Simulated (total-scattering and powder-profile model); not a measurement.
# How small crystallites broaden the lines of Li₃BN₂

Li₃BN₂ in the monoclinic space group P2₁/c; a = 5.095 Å, b = 7.019 Å, c = 6.700 Å and β = 112.9° (computed by DFT). The lines were simulated for Cu Kα₁ radiation with everything equal but the crystallites: large ones, ones of 12 nm and 5 nm, and ones with a microstrain of 0.4 %. The left panel shows the shape that the simulation gives one line, without its neighbours; the right one shows the widths of all lines.

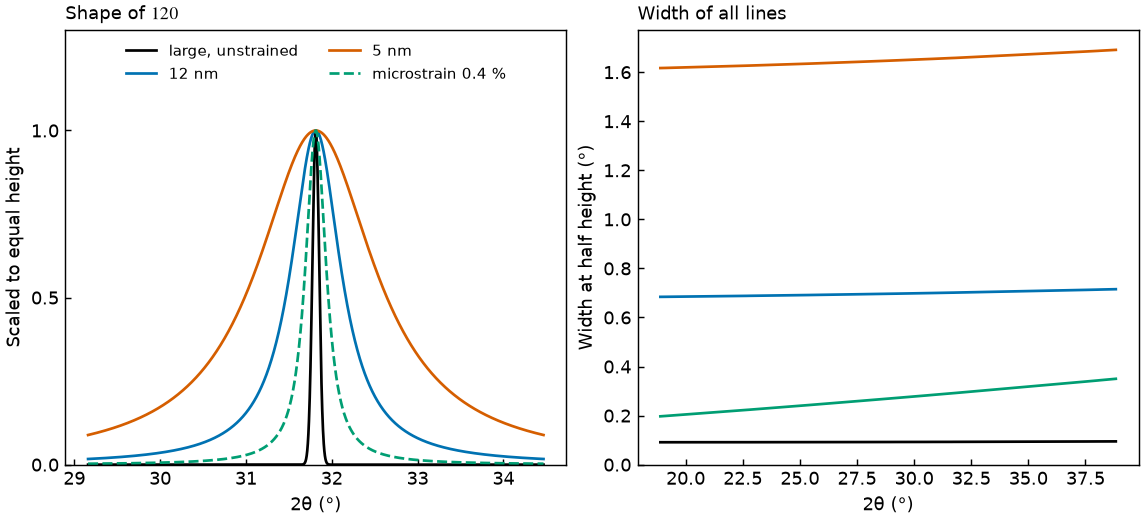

(120) at 31.8° is 0.093° wide for large, unstrained crystallites, which is the instrument's share, and 1.658° for crystallites of 5 nm. Scherrer's formula D = 0.9λ/(β cos θ), with the difference of 1.565° as β, gives 5.3 nm, close to the 5 nm put in. Microstrain, a spread of the lattice constants, broadens lines by 4ε tan θ and so acts most at high angles (0.197° to 0.350° wide over this range at 0.4 %), while the size broadens them by 1/cos θ, nearly evenly at low angles. That difference tells the two apart. Whether Li₃BN₂ takes this structure at room conditions isn't tested here.
